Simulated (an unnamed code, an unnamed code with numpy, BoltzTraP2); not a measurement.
# Ga2AsP: Seebeck coefficient, 300 K against p-type doping, fitted and tested on a withheld row

System: Ga2AsP, 2 Ga, 1 P and 1 As in the cell, space group R3m. Cell as run: a = 6.797, b = 6.797, c = 6.797 Å, angles 33.5, 33.5, 33.5°, 4 atoms. From the study “Band extrema and thermoelectric coefficients of Ga2AsP”.

Method: DFT PBEsol, scalar-relativistic, plane waves, PAW (unnamed code). Settings shared by all rows: cutoff 420 eV. At 300 K and 1e18 cm⁻³ the electrons give a Lorenz number of 2.61e-8 V²/K², against 1.86e-8 for one parabolic band: non-parabolic or further bands raise it, and so does an edge that the interpolation resolves poorly, so the value is rough. Semilocal functionals usually give gaps that are too small, and light masses that are too light along with them. Spin–orbit coupling is left out, which can shift and split bands of the heavier elements.

Boltzmann transport in rigid bands with a constant relaxation time, without phonon drag. Mean of the diagonal.

Computed values, one withheld:

```tsv
p-type doping (cm⁻³)	Seebeck coefficient, 300 K (μV/K)
1.000e17	?
1.000e18	501.3
3.000e18	407.7
1.000e19	307.4
3.000e19	220.8
1.000e20	136.4
3.000e20	77.8
1.000e21	39.3
```

Q: What Seebeck coefficient, 300 K should the row at p-type doping = 1.000e17 cm⁻³ hold? Fit a suitable law to the other rows.

**Law.** For a non-degenerate semiconductor the Seebeck coefficient moves by (k/e) ln 10 = 198 μV/K for each decade of carriers, a straight line in log10 n. Only rows with |S| over 200 μV/K (a picked bound, near the onset of degeneracy) and past any maximum of |S| are used. In symbols, S = c0 + c1 log10 n, with Seebeck coefficient, 300 K in μV/K.

**Fit.** Least squares on 4 rows: the means are 18.7385 for log10 n and 359.3 for the value; the sums about the means are Sxx = 1.22753 and Sxy = -233.378. So c1 = Sxy/Sxx = -190.12 and c0 = 359.3 − c1 × 18.7385 = 3921.86.

```tsv
p-type doping (cm⁻³)	log10 n	computed	fit	computed − fit
1.000e18	18	501.3	499.70	1.60
3.000e18	18.477	407.7	409.01	-1.31
1.000e19	19	307.4	309.58	-2.18
3.000e19	19.477	220.8	218.89	1.91
```

The slope is -190 μV/K a decade, 96 % of the non-degenerate 198.

**Prediction.** At p-type doping = 1.000e17 cm⁻³, log10 n = 17, so the law predicts 689.82 μV/K. The computed value is 699.2 μV/K, 9.38 above the prediction (1.4 % of it). The row lies beyond the fitted rows, so this is an extrapolation. The miss is 5.3 times the rms residual of the fit, 1.78.

So the prediction fails: the law follows the fitted rows but not this one.

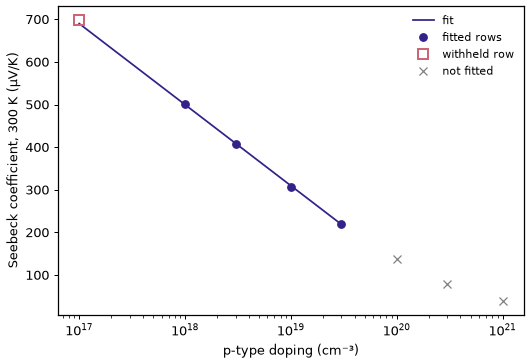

The rows, the fitted law and the withheld row.

Measured cost of this study's runs, whether or not they are used above (unnamed code, PBEsol, Ga2AsP, 4 atoms, cutoff 420 eV), all on 2 threads of Intel Xeon Platinum 8488C (Sapphire Rapids), shared host:

| run | k-mesh | dense mesh | runs | wall time |
| --- | --- | --- | --- | --- |
| SCF | 6×6×6 | – | 1 | 3.7 s |
| cell relaxation | 9×9×9 | – | 2 | 21 to 29 s each |
| SCF, dense-mesh levels and bands, from a saved state | 9×9×9 | 18×18×18 | 1 | 38 s |
| SCF and states at listed k-points, from a saved state | 9×9×9 | – | 1 | 16 s |

[Launcher and loader lines and one remark on files are left out of these logs.]

[Logs are printed without paths, hosts, clocks, repeated set-up lines and the standing remarks that a program may print on its own settings, such as how far it seeks lower states.]

[Hosts, paths, dates, database ids (printed as entryN), source tags and the programs' standing remarks are cut or masked in the printed files.]
